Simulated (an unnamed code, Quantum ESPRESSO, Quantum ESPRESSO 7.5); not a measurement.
**Mo(110), 5 layers: vacuum level and surface dipole**

Wanted: work functions and the surface dipole of Mo(110), 5 layers at several levels, with their cost.

Calculated with Quantum ESPRESSO 7.5; plane-wave DFT, PBE, GBRV ultrasoft pseudopotentials (cross-check by the unnamed code with PAW datasets).

**What experiment says.**

“Anisotropic work function of elemental crystals” (2019, arxiv:1902.07811) quotes from earlier work for Mo (clean (110) face): work function (clean (110) face) 4.95 eV.

Most raw output is cut from this account.

### 1. The structure

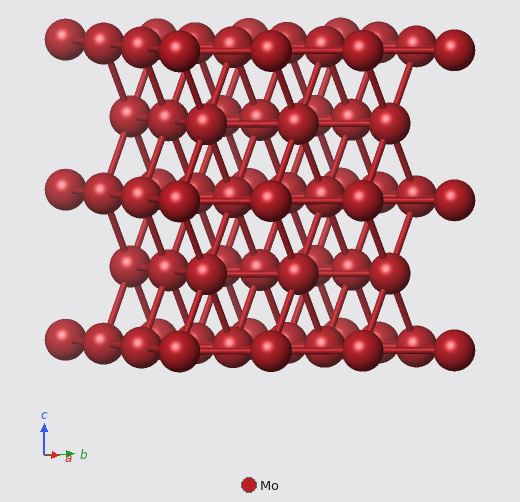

The cell as given, from the side, with the c axis up (molybdenum red). 3×3×1 cells are drawn. Some periodic images of atoms are drawn too.

The cell holds 5 atoms: 5 Mo. Its edges and angles: a = 2.728 Å, b = 2.728 Å, c = 24.910 Å, α = 90.0°, β = 90.0°, γ = 70.5°. It derives from Mo. Vacuum lies along c.

### 2. Relaxing the ions

The free layers are relaxed; atoms flagged 0 0 0 stay at their bulk places.

Input file relax.in:

```
&control
  prefix = 'relax'
  outdir = './out'
  pseudo_dir = './pseudo'
  nstep = 40
  forc_conv_thr = 0.001
  calculation = 'relax'
/
&system
  ibrav = 0
  nat = 5
  ntyp = 1
  ecutwfc = 40
  ecutrho = 200
  occupations = 'smearing'
  smearing = 'mv'
  degauss = 0.02
/
&electrons
  conv_thr = 1e-07
  mixing_beta = 0.4
  electron_maxstep = 120
  mixing_mode = 'local-TF'
/
&ions
/
ATOMIC_SPECIES
  Mo  95.9500  mo_pbe_v1.uspp.F.UPF
CELL_PARAMETERS angstrom
  2.22738636073762 -1.57500000000000 0.00000000000000
  2.22738636073762 1.57500000000000 0.00000000000000
  0.00000000000000 0.00000000000000 24.90954544295050
ATOMIC_POSITIONS crystal
  Mo  0.000000000000 0.000000000000 0.321162022740
  Mo  0.500000000000 0.500000000000 0.410581011370
  Mo  0.000000000000 0.000000000000 0.500000000000 0 0 0
  Mo  0.500000000000 0.500000000000 0.589418988630
  Mo  0.000000000000 0.000000000000 0.678837977260
K_POINTS automatic
  10 10 1 0 0 0
```

Started as:

```console
$ OMP_NUM_THREADS=1 mpirun -n 4 pw.x -nk 4 -in relax.in > relax.out
```

The job ended after 5 min (4 MPI ranks of Arm Neoverse V2, shared host; peak memory 0.58 GiB).

Step by step:

```csv
step,energy less that of the first step (eV),largest force (eV/Å)
1,0.0000,0.6569
2,-0.0252,0.4495
3,-0.0437,0.2464
4,-0.0506,0.0743
5,-0.0509,0.0599
6,-0.0513,0.0538
7,-0.0517,0.0484
8,-0.0523,0.0383
9,-0.0528,0.0221
```

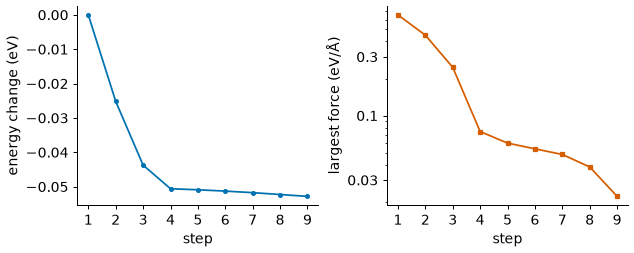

Energy and largest force along the relaxation.

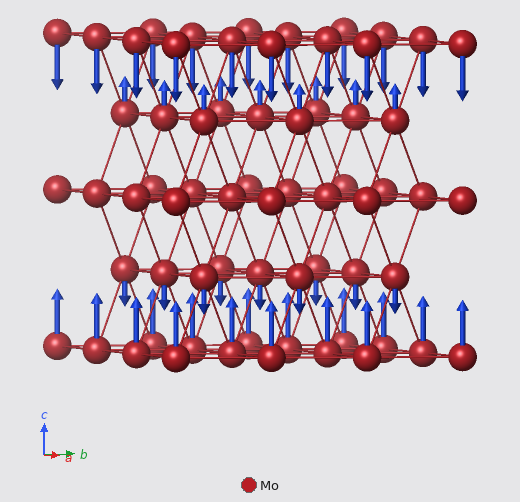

Displacements in the relaxation, exaggerated; the longest in the cell stands for 0.06 Å. 3×3×1 cells are drawn. Some periodic images of atoms are drawn too.

The atoms that moved most (Å):

```csv
atom,dx,dy,dz,length
Mo1,0.000,0.000,0.056,0.056
Mo5,0.000,0.000,-0.056,0.056
Mo2,0.000,0.000,-0.031,0.031
Mo4,0.000,0.000,0.031,0.031
```

Final coordinates:

```cif
data_structure
_symmetry_space_group_name_H-M 'P 1'
_symmetry_Int_Tables_number 1
_cell_length_a 2.7280
_cell_length_b 2.7280
_cell_length_c 24.9095
_cell_angle_alpha 90.000
_cell_angle_beta 90.000
_cell_angle_gamma 70.529
_cell_volume 174.77
loop_
_atom_site_label
_atom_site_type_symbol
_atom_site_fract_x
_atom_site_fract_y
_atom_site_fract_z
_atom_site_occupancy
Mo1 Mo 0.00000 0.00000 0.32340 1
Mo2 Mo 0.50000 0.50000 0.40932 1
Mo3 Mo 0.00000 0.00000 0.50000 1
Mo4 Mo 0.50000 0.50000 0.59068 1
Mo5 Mo 0.00000 0.00000 0.67660 1
```

The relaxation lowers the energy by 11 meV an atom. On the free atoms the largest force ends at 0.022 eV/Å.

Numbers from this step:

| Property | Result |
| --- | --- |
| free energy | -9476.5353 eV |
| Fermi energy | 7.141 eV |

### 3. SCF with pw.x

The work function is the vacuum level less the Fermi level, so the run needs a vacuum wide enough for a flat potential.

Input file scf.in:

```
&control
  prefix = 'scf'
  outdir = './out'
  pseudo_dir = './pseudo'
  calculation = 'scf'
  tprnfor = .true.
/
&system
  ibrav = 0
  nat = 5
  ntyp = 1
  ecutwfc = 40
  ecutrho = 200
  occupations = 'smearing'
  smearing = 'mv'
  degauss = 0.02
/
&electrons
  conv_thr = 1e-07
  mixing_beta = 0.4
  electron_maxstep = 120
  mixing_mode = 'local-TF'
/
ATOMIC_SPECIES
  Mo  95.9500  mo_pbe_v1.uspp.F.UPF
CELL_PARAMETERS angstrom
  2.22738636073762 -1.57500000000000 0.00000000000000
  2.22738636073762 1.57500000000000 0.00000000000000
  0.00000000000000 0.00000000000000 24.90954544295050
ATOMIC_POSITIONS crystal
  Mo  0.000000000000 0.000000000000 0.323400908100
  Mo  0.500000000000 0.500000000000 0.409321888100
  Mo  0.000000000000 0.000000000000 0.500000000000
  Mo  0.500000000000 0.500000000000 0.590678111900
  Mo  0.000000000000 0.000000000000 0.676599091900
K_POINTS automatic
  10 10 1 0 0 0
```

Started as:

```console
$ OMP_NUM_THREADS=1 mpirun -n 4 pw.x -nk 4 -in scf.in > scf.out
```

The job ended after 48 s (4 MPI ranks; peak memory 0.47 GiB; 3.2 min of CPU time).

The run needed 17 iterations to bring the estimated error under 1e-07 Ry; the largest force on any atom, held or free, is 0.02 eV/Å.

### 4. Potential by pp.x

The vacuum level is read from the electrostatic potential (plot_num = 11), averaged over planes.

Input file pot.in:

```
&inputpp
  prefix = 'scf'
  outdir = './out'
  filplot = 'pot.dat'
  plot_num = 11
/
```

Started as:

```console
$ OMP_NUM_THREADS=1 mpirun -n 4 pp.x -in pot.in > pot.out
```

It took 0.76 s on 4 MPI ranks; peak memory 0.09 GiB; 2.7 s of CPU time.

Read from the output:

```
work function of the upper face                                       : 4.558 eV
slope of the potential above                                          : 7.78e-4 eV/Å
upper vacuum line continued to the top atoms, over the Fermi level    : 4.553 eV
work function of the lower face                                       : 4.558 eV
slope of the potential below                                          : -5.31e-4 eV/Å
lower vacuum line continued to the bottom atoms, over the Fermi level : 4.555 eV
```

The potential energy, planar mean oscillates, so the rows of the table below give means over windows of 2.19 Å about each position, cut where the curve ends. Its maxima inside the range that stand out by 2 % of the span (Å: eV): 9.1: -3.01, 11.3: -2.02, 13.6: -2.02, 15.8: -3.01. Its minima: 8.1: -34.3, 10.1: -34.5, 12.5: -34.7, 14.8: -34.5, 16.8: -34.3.

Electrostatic potential energy of an electron; zero at the Fermi level. Potential energy, planar mean against z; means over each step:

```csv
z (Å),"potential energy, planar mean (eV)"
1.09,4.56
3.29,4.56
5.48,4.18
7.67,-15.1
9.86,-16.8
12.05,-16.3
14.24,-16.3
16.43,-16.7
18.62,2.02
20.81,4.54
23.00,4.56
```

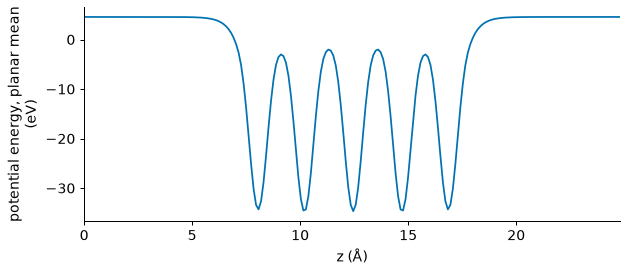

Potential energy, planar mean against z.

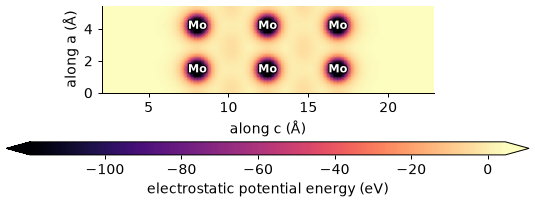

Electrostatic potential energy in the ca plane at fractional y = 0.000, with atoms of Mo within 0.2 Å of it. With pseudopotentials it is smooth inside the atoms' cores, unlike the true potential. The map starts off the cell's origin, so that atoms lie inside it. The far vacuum is left out of the map.

The vacuum is flat to 0.8 meV/Å, so its level is well defined. Inside the slab the curve depends on the local part of the pseudopotentials; only the vacuum level has a meaning of its own.

### 5. Planar and running averages

A running mean over one period damps the atomic wiggles and leaves the mean of this pseudopotential's potential.

Input file avg.in:

```
1
pot.dat
1.0
447
3
4.2091501955
```

Started as:

```console
$ OMP_NUM_THREADS=1 average.x < avg.in > avg.out
```

It took 0.5 s on 1 MPI rank; peak memory 0.1 GiB.

This step gave:

| Property | Result |
| --- | --- |
| average.x's running mean inside the slab, on the run's own zero | -8.909 eV |
| mean potential by an exact Fourier window inside the slab, on the run's own zero | -8.921 eV |

The potential energy (planar mean) oscillates, so the rows of the table below give means over windows of 2.17 Å about each position, cut where the curve ends. Its maxima inside the range that stand out by 2 % of the span (Å: eV): 9.1: -3.01, 11.3: -2.01, 13.6: -2.01, 15.8: -3.01. Its minima: 8.1: -34.3, 10.2: -34.7, 12.5: -34.6, 14.7: -34.7, 16.8: -34.3.

Electrostatic potential energy of an electron; zero at the Fermi level; window 2.2274 Å. The potential energy by z; means over each step:

```csv
z (Å),planar mean (eV),running mean (eV)
1.08,4.56,4.56
3.25,4.56,4.55
5.42,4.23,3.75
7.59,-14.8,-12.0
9.77,-16.9,-16.8
11.93,-16.2,-16.0
14.11,-16.1,-16.1
16.27,-16.8,-16.6
18.45,0.747,-1.97
20.62,4.53,4.50
22.79,4.56,4.56
```

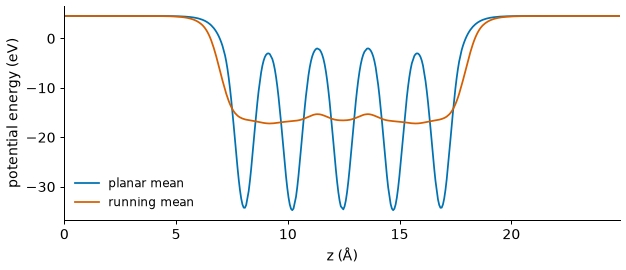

Potential energy, plotted against z.

Where the running mean is not flat inside, average.x's window, rounded to the grid, doesn't match the spacings there.

### 6. Valence density

plot_num = 0 writes the valence density.

Input file rho.in:

```
&inputpp
  prefix = 'scf'
  outdir = './out'
  filplot = 'rho.dat'
  plot_num = 0
/
```

Started as:

```console
$ OMP_NUM_THREADS=1 mpirun -n 4 pp.x -in rho.in > rho.out
```

Run time: 0.76 s. Hardware: 4 MPI ranks; peak memory 0.1 GiB; 2.7 s of CPU time.

This step gave:

| Property | Result |
| --- | --- |
| electrons by integration | 70.00 e |

The valence density, planar mean oscillates, so the rows of the table below give means over windows of 2.19 Å about each position, cut where the curve ends. Its maxima inside the range that stand out by 2 % of the span (Å: e/Å³): 8.1: 1.48, 10.1: 1.48, 12.5: 1.48, 14.8: 1.48, 16.8: 1.48. Its minima: 9.1: 0.360, 11.3: 0.310, 13.6: 0.310, 15.8: 0.360.

Mean over planes. Valence density, planar mean against z; means over each step:

```csv
z (Å),"valence density, planar mean (e/Å³)"
3.29,7.0e-5
5.48,0.0109
7.67,0.829
9.86,0.919
12.05,0.894
14.24,0.892
16.43,0.923
18.62,0.0865
20.81,4.7e-4
23.00,3.1e-6
```

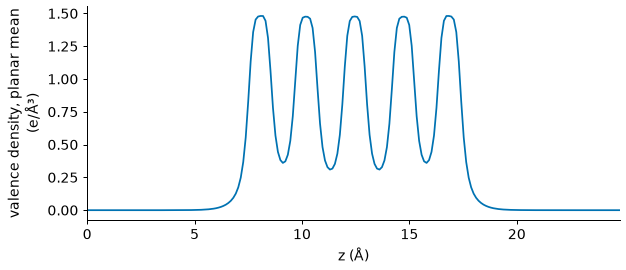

Valence density, planar mean against z.

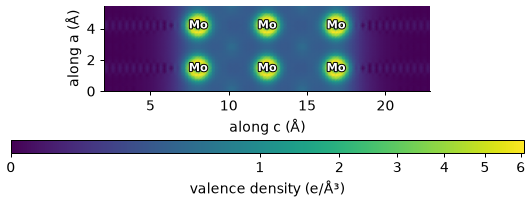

Valence density in the ca plane at fractional y = 0.000, with atoms of Mo within 0.2 Å of it. It is the smooth field of the valence electrons, not physical close to the nuclei. The map starts off the cell's origin, so that atoms lie inside it. The colour scale is stretched toward low values. The far vacuum is left out of the map.

The density integrates to 70.000 electrons, as the 70 of the input ask.

### 7. Projections on atomic orbitals

projwfc.x splits the states by atom and orbital; the spilling says how much the atomic basis misses.

Input file pdos.in:

```
&projwfc
  prefix = 'scf'
  outdir = './out'
  filpdos = 'pdos'
  Emin = -0.859
  Emax = 11.141
  DeltaE = 0.1
  ngauss = 0
  degauss = 0.01
/
```

Started as:

```console
$ OMP_NUM_THREADS=1 mpirun -n 4 projwfc.x -in pdos.in > pdos.out
```

Run time: 1.5 s. Hardware: 4 MPI ranks; peak memory 0.1 GiB; 5.8 s of CPU time.

Numbers from this step:

- spilling of the projection: 0.0011

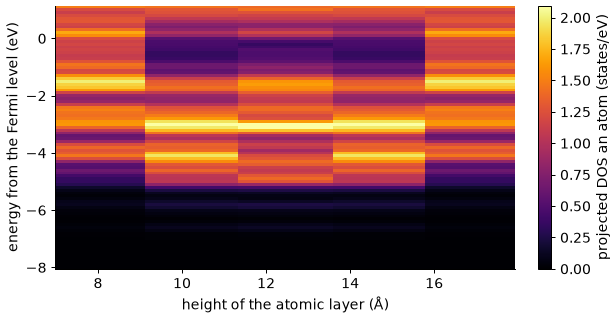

Projected DOS an atom over height of the atomic layer and energy from the Fermi level. Columns are the atomic layers from the bottom up.

The atomic orbitals miss 0.1 % of the occupied states; for empty states the projections can miss much more.

### 8. SCF with pw.x: open boundaries by the effective screening medium

Open boundaries by another road: assume_isolated = 'esm' with bc1, the slab centred on z = 0.

esm.in is the input of step 3 with these lines changed:

```diff
@@ -1,3 +1,3 @@
 &control
-  prefix = 'scf'
+  prefix = 'esm'
   outdir = './out'
@@ -16,2 +16,4 @@
   degauss = 0.02
+  assume_isolated = 'esm'
+  esm_bc = 'bc1'
 /
@@ -30,7 +32,7 @@
 ATOMIC_POSITIONS crystal
-  Mo  0.000000000000 0.000000000000 0.323400908100
-  Mo  0.500000000000 0.500000000000 0.409321888100
-  Mo  0.000000000000 0.000000000000 0.500000000000
-  Mo  0.500000000000 0.500000000000 0.590678111900
-  Mo  0.000000000000 0.000000000000 0.676599091900
+  Mo  0.000000000000 0.000000000000 -0.176599091900
+  Mo  0.500000000000 0.500000000000 -0.090678111900
+  Mo  0.000000000000 0.000000000000 0.000000000000
+  Mo  0.500000000000 0.500000000000 0.090678111900
+  Mo  0.000000000000 0.000000000000 0.176599091900
 K_POINTS automatic
```

Started as:

```console
$ OMP_NUM_THREADS=1 mpirun -n 4 pw.x -nk 4 -in esm.in > esm.out
```

Run time: 1.8 min. Hardware: 4 MPI ranks; peak memory 0.62 GiB.

This step gave:

* free energy: -9476.5355 eV
* Fermi energy: -4.557 eV
* vacuum line at the lower end of the cell, over the Fermi level: 4.557 eV
* vacuum line at the upper end of the cell, over the Fermi level: 4.557 eV

The potential energy, planar mean oscillates, so the rows of the table below give means over windows of 2.19 Å about each position, cut where the curve ends. Its maxima inside the range that stand out by 2 % of the span (Å: eV): -3.3: -3.01, -1.1: -2.03, 1.1: -2.03, 3.3: -3.01. Its minima: -4.4: -34.3, -2.3: -34.5, 0.0: -34.7, 2.3: -34.5, 4.4: -34.3.

Electrostatic potential energy of an electron; zero at the Fermi level. The potential energy, planar mean by z; means over each step:

```csv
z (Å),"potential energy, planar mean (eV)"
-11.35,4.56
-9.16,4.55
-6.97,4.18
-4.79,-15.1
-2.60,-16.8
-0.41,-16.3
1.78,-16.3
3.97,-16.6
6.16,2.06
8.35,4.54
10.54,4.56
```

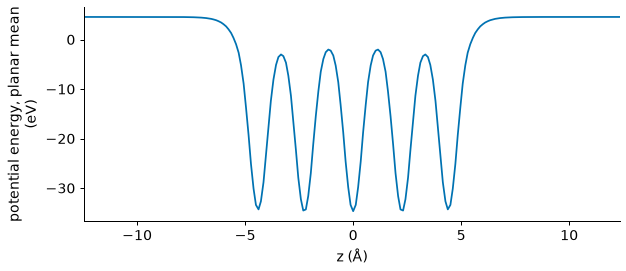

Potential energy, planar mean, plotted against z.

The vacuum levels are read from the outermost 0.7 Å of the cell on either side.

The run needed 29 iterations to bring the estimated error under 1e-07 Ry; the largest force on any atom, held or free, is 0.02 eV/Å.

The upper level is 4.557 eV against 4.558 eV from the periodic run.

### 9. Ground state: LDA, GBRV ultrasoft

The geometry stays; functional or pseudopotentials change.

Level of this step: plane-wave DFT, LDA, GBRV ultrasoft pseudopotentials (Quantum ESPRESSO 7.5).

Input file gbrv-lda.in:

```
&control
  prefix = 'gbrv-lda'
  outdir = './out'
  pseudo_dir = './pseudo'
  calculation = 'scf'
  tprnfor = .true.
/
&system
  ibrav = 0
  nat = 5
  ntyp = 1
  ecutwfc = 40
  ecutrho = 200
  occupations = 'smearing'
  smearing = 'mv'
  degauss = 0.02
/
&electrons
  conv_thr = 1e-07
  mixing_beta = 0.4
  electron_maxstep = 120
  mixing_mode = 'local-TF'
/
ATOMIC_SPECIES
  Mo  95.9500  mo_lda_v1.uspp.F.UPF
CELL_PARAMETERS angstrom
  2.22738636073762 -1.57500000000000 0.00000000000000
  2.22738636073762 1.57500000000000 0.00000000000000
  0.00000000000000 0.00000000000000 24.90954544295050
ATOMIC_POSITIONS crystal
  Mo  0.000000000000 0.000000000000 0.323400908100
  Mo  0.500000000000 0.500000000000 0.409321888100
  Mo  0.000000000000 0.000000000000 0.500000000000
  Mo  0.500000000000 0.500000000000 0.590678111900
  Mo  0.000000000000 0.000000000000 0.676599091900
K_POINTS automatic
  10 10 1 0 0 0
```

Started as:

```console
$ OMP_NUM_THREADS=1 mpirun -n 4 pw.x -nk 4 -in gbrv-lda.in > gbrv-lda.out
```

Wall time 44 s (4 MPI ranks); peak memory 0.47 GiB.

Read from the output:

- free energy: -9486.9013 eV
- Fermi energy: 6.858 eV

### 10. Potential by pp.x

Input file gbrv-lda.pot.in:

```
&inputpp
  prefix = 'gbrv-lda'
  outdir = './out'
  filplot = 'gbrv-lda.pot.dat'
  plot_num = 11
/
```

Started as:

```console
$ OMP_NUM_THREADS=1 mpirun -n 4 pp.x -in gbrv-lda.pot.in > gbrv-lda.pot.out
```

Elapsed: 0.76 s, on 4 MPI ranks; peak memory 0.1 GiB.

This step gave:

```
work function of the upper face                                       : 4.836 eV
slope of the potential above                                          : 5.15e-4 eV/Å
upper vacuum line continued to the top atoms, over the Fermi level    : 4.833 eV
work function of the lower face                                       : 4.836 eV
slope of the potential below                                          : -3.60e-4 eV/Å
lower vacuum line continued to the bottom atoms, over the Fermi level : 4.834 eV
```

The upper face goes from 4.558 eV (PBE, GBRV) to 4.836 eV, a change of +0.278 eV.

### 11. SCF with pw.x: rev-vdW-DF2, GBRV ultrasoft

Level of this step: plane-wave DFT, rev-vdW-DF2, GBRV ultrasoft pseudopotentials made under PBE (Quantum ESPRESSO 7.5). input_dft overrides the functional of the files.

gbrv-vdw-df2-b86r.in is the input of step 9 with these lines changed:

```diff
@@ -1,3 +1,3 @@
 &control
-  prefix = 'gbrv-lda'
+  prefix = 'gbrv-vdw-df2-b86r'
   outdir = './out'
@@ -13,2 +13,3 @@
   ecutrho = 200
+  input_dft = 'vdw-df2-b86r'
   occupations = 'smearing'
@@ -24,3 +25,3 @@
 ATOMIC_SPECIES
-  Mo  95.9500  mo_lda_v1.uspp.F.UPF
+  Mo  95.9500  mo_pbe_v1.uspp.F.UPF
 CELL_PARAMETERS angstrom
```

Started as:

```console
$ OMP_NUM_THREADS=1 mpirun -n 4 pw.x -nk 4 -in gbrv-vdw-df2-b86r.in > gbrv-vdw-df2-b86r.out
```

Wall time 62 s (4 MPI ranks); peak memory 0.73 GiB.

Read from the output:

```
free energy  : -9479.4397 eV
Fermi energy : 6.968 eV
```

### 12. SCF with pw.x: PW91, GBRV ultrasoft

Level of this step: plane-wave DFT, PW91, GBRV ultrasoft pseudopotentials made under PBE (Quantum ESPRESSO 7.5). input_dft overrides the functional of the files.

gbrv-pw91.in is the input of step 11 with these lines changed:

```diff
@@ -1,3 +1,3 @@
 &control
-  prefix = 'gbrv-vdw-df2-b86r'
+  prefix = 'gbrv-pw91'
   outdir = './out'
@@ -13,3 +13,3 @@
   ecutrho = 200
-  input_dft = 'vdw-df2-b86r'
+  input_dft = 'pw91'
   occupations = 'smearing'
```

Started as:

```console
$ OMP_NUM_THREADS=1 mpirun -n 4 pw.x -nk 4 -in gbrv-pw91.in > gbrv-pw91.out
```

Run time: 49 s. Hardware: 4 MPI ranks; peak memory 0.47 GiB.

This step gave:

- free energy: -9481.4880 eV
- Fermi energy: 7.109 eV

### 13. Electrostatic potential

Input file gbrv-pw91.pot.in:

```
&inputpp
  prefix = 'gbrv-pw91'
  outdir = './out'
  filplot = 'gbrv-pw91.pot.dat'
  plot_num = 11
/
```

Started as:

```console
$ OMP_NUM_THREADS=1 mpirun -n 4 pp.x -in gbrv-pw91.pot.in > gbrv-pw91.pot.out
```

Wall time 0.77 s (4 MPI ranks); peak memory 0.1 GiB; 2.7 s of CPU time.

Read from the output:

```
work function of the upper face                                       : 4.580 eV
slope of the potential above                                          : 4.18e-4 eV/Å
upper vacuum line continued to the top atoms, over the Fermi level    : 4.578 eV
work function of the lower face                                       : 4.580 eV
slope of the potential below                                          : -2.80e-4 eV/Å
lower vacuum line continued to the bottom atoms, over the Fermi level : 4.578 eV
```

The upper face goes from 4.558 eV (PBE, GBRV) to 4.580 eV, a change of +0.022 eV.

(Part 1 of 2 ends here.)

[Logs are printed without paths, hosts, clocks, repeated set-up lines and the standing remarks that a program may print on its own settings, such as how far it seeks lower states.]

[Hosts, paths, dates, database ids (printed as entryN), source tags and the programs' standing remarks are cut or masked in the printed files.]

[Maps of the electrostatic potential energy from the unnamed code leave out the sawtooth potential of an applied field or a dipole correction, so their vacuum need not be flat; planar profiles and work functions include it.]
